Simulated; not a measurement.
## C$_{3}$H$_{10}$GeZn: single-point calculation

The run: single-point calculation of C$_{3}$H$_{10}$GeZn, multiplicity 7, SMILES [CH3][Zn][CH2][CH2][GeH3]. Method and program: UKS wB97X-V/aug-pcseg-2.

Some settings of this run were made unusual or wrong on purpose. The geometry comes from this level: PBE0-D4/def2-TZVP.

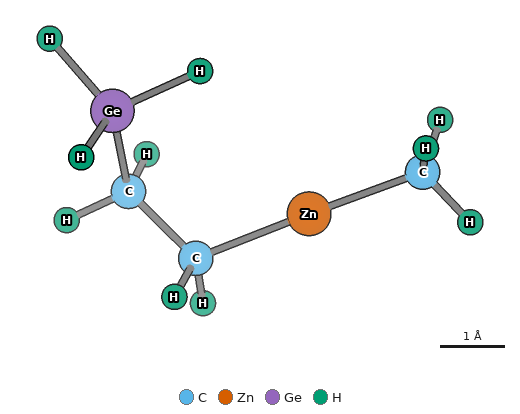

*The structure (ball-and-stick view, seen at a tilt). Sticks mark near contacts.*

**The input**
```yaml
crystal:
  periodic: [false, false, false]
  atoms:
    - {symbol: C, position_ang: [-3.049052, 0.167725, -0.324743]}
    - {symbol: Zn, position_ang: [-1.199006, -0.361609, -0.592841]}
    - {symbol: C, position_ang: [0.653877, -0.939779, -0.889005]}
    - {symbol: C, position_ang: [1.595809, -0.774624, 0.305757]}
    - {symbol: Ge, position_ang: [1.687550, 1.088607, 0.894792]}
    - {symbol: H, position_ang: [-3.156947, 1.252923, -0.401480]}
    - {symbol: H, position_ang: [-3.706766, -0.289102, -1.068896]}
    - {symbol: H, position_ang: [-3.402754, -0.133462, 0.664998]}
    - {symbol: H, position_ang: [1.040340, -0.381389, -1.750269]}
    - {symbol: H, position_ang: [0.630290, -1.988876, -1.209139]}
    - {symbol: H, position_ang: [2.613729, -1.111453, 0.077968]}
    - {symbol: H, position_ang: [1.262273, -1.365663, 1.164082]}
    - {symbol: H, position_ang: [0.245319, 1.561588, 1.203769]}
    - {symbol: H, position_ang: [2.549210, 1.288060, 2.155567]}
    - {symbol: H, position_ang: [2.236118, 1.987063, -0.230560]}
basis:
  gaussian: {orbitals: aug-pcseg-2}
magnetization: {spin_polarized: true, initial_magnetization: 6}
hamiltonian: {xc: {name: wB97X-V}}
scf: {lower_state_search: off}
output: {forces: true}
```

Run on 2 CPU threads, shared host.

Launch command:
```bash
dft run in.yaml --threads 2 --pin off --events-out ev --progress --plain --max-ram 32768MiB --backend cuda --devices 0, --max-vram 18GiB
```

**What the program printed**
```
Functional definition: wB97X-V
  name "wB97X-V"
  cite "Mardirossian & Head-Gordon, Phys. Chem. Chem. Phys. 16, 9904 (2014) doi:10.1039/C3CP54374A"
  cite "Becke, J. Chem. Phys. 107, 8554 (1997) doi:10.1063/1.475007"
  cite "Vydrov & Van Voorhis, J. Chem. Phys. 133, 244103 (2010) doi:10.1063/1.3521275"
  parameter omega = 0.3/bohr
  parameter cx = 0.167
  parameter cx1 = 0.603
  parameter cx2 = 1.194
  parameter css0 = 0.556
  parameter css1 = -0.257
  parameter cos0 = 1.219
  parameter cos1 = -1.850
  parameter b = 6.0
  parameter c = 0.01
  exchange = spin_sum(e_x_unif_sr(omega)*poly(b97_u_x, 1 - cx, cx1, cx2)) + cx*exact_x_sr(omega) + exact_x_lr(omega)
  correlation = spin_sum(e_c_pw_same_spin*poly(b97_u_same, css0, css1))
      + integral(e_c_pw_opposite_spin*poly(b97_u_opposite, cos0, cos1)) + vv10(b, c)
these checks for a lower state are left out or cut short: stability, starts, cluster_reference, orbital_swaps, neighbouring_geometries, increment
2251 factors; their error is unknown
882 factors; integrals over basis functions are off by at most 2.8e-5 eV
mean field evaluation 1: about -108168.5027 eV, gradient 5.3e1 eV
mean field evaluation 2: about -108154.4031 eV, gradient 7.6e1 eV
mean field evaluation 4: about -108182.3991 eV, gradient 7.3e0 eV
mean field evaluation 8: about -108183.9819 eV, gradient 1.2e0 eV
mean field evaluation 16: about -108184.3529 eV, gradient 2.6e-1 eV
mean field evaluation 32: about -108185.7440 eV, gradient 1.2e-1 eV
mean field -108185.74433950 eV, -3975.7527735453 hartree, gradient 6.5e-6 eV, S^2 12.010195; 0 other end points of the search recorded, 0 dependent functions left out
the calculation of the forces begins
reference -108185.74434538 eV, -3975.7527737615 hartree; 48, 42 occupied and 460, 466 virtual orbitals, 2251 factors
Total energy: -108185.74434538 eV, -3975.7527737615 hartree
Atom 0 at    -3.049052     0.167725    -0.324743 Å, force    -6.130825     1.848060     1.115338 eV/Å
Atom 1 at    -1.199006    -0.361609    -0.592841 Å, force    -0.048971     0.035728    -0.392859 eV/Å
Atom 2 at     0.653877    -0.939779    -0.889005 Å, force     6.113175    -0.254383     0.109978 eV/Å
Atom 3 at     1.595809    -0.774624     0.305757 Å, force    -1.222739    -4.842314    -2.208802 eV/Å
Atom 4 at     1.687550     1.088607     0.894792 Å, force    -0.790304     4.926951     1.272868 eV/Å
Atom 5 at    -3.156947     1.252923    -0.401480 Å, force     0.952957     0.163539    -0.228924 eV/Å
Atom 6 at    -3.706766    -0.289102    -1.068896 Å, force     0.841723    -0.466162    -0.415296 eV/Å
Atom 7 at    -3.402754    -0.133462     0.664998 Å, force     0.826418    -0.465380     0.271907 eV/Å
Atom 8 at     1.040340    -0.381389    -1.750269 Å, force    -0.942924     0.578740    -0.252398 eV/Å
Atom 9 at     0.630290    -1.988876    -1.209139 Å, force    -0.179567    -0.534361     0.455051 eV/Å
Atom 10 at     2.613729    -1.111453     0.077968 Å, force     0.478703     0.522206    -0.282442 eV/Å
Atom 11 at     1.262273    -1.365663     1.164082 Å, force    -0.529401     0.763374     0.966629 eV/Å
Atom 12 at     0.245319     1.561588     1.203769 Å, force     0.084155    -0.647342    -0.126895 eV/Å
Atom 13 at     2.549210     1.288060     2.155567 Å, force     0.371509    -0.933653    -0.064813 eV/Å
Atom 14 at     2.236118     1.987063    -0.230560 Å, force     0.176092    -0.695003    -0.219341 eV/Å
Dipole moment:     1.100933     0.354875     0.565980 e Å
Checks for a lower state left out: stability, starts, cluster_reference, orbital_swaps, neighbouring_geometries, increment
```

**Outcome**

| quantity | value |
| --- | --- |
| outcome | converged |
| total energy | −108185.7443 eV |
| ⟨S²⟩ | 12.010 |
| largest force (length of the vector) | 6.500 eV/Å |
| dipole moment | 6.19 D |
| wall time | 30 s (CPU time 32 s) |
| peak memory | 1.5 GiB |

**Diagnosis**

This input holds a deliberate fault: spin. The program still converged, but the numbers can't be taken as results for the intended system.

Hardware: one NVIDIA H100 GPU, with 2 threads of AMD EPYC 7R13. The machine and GPU were shared with other jobs. The program was a development build.
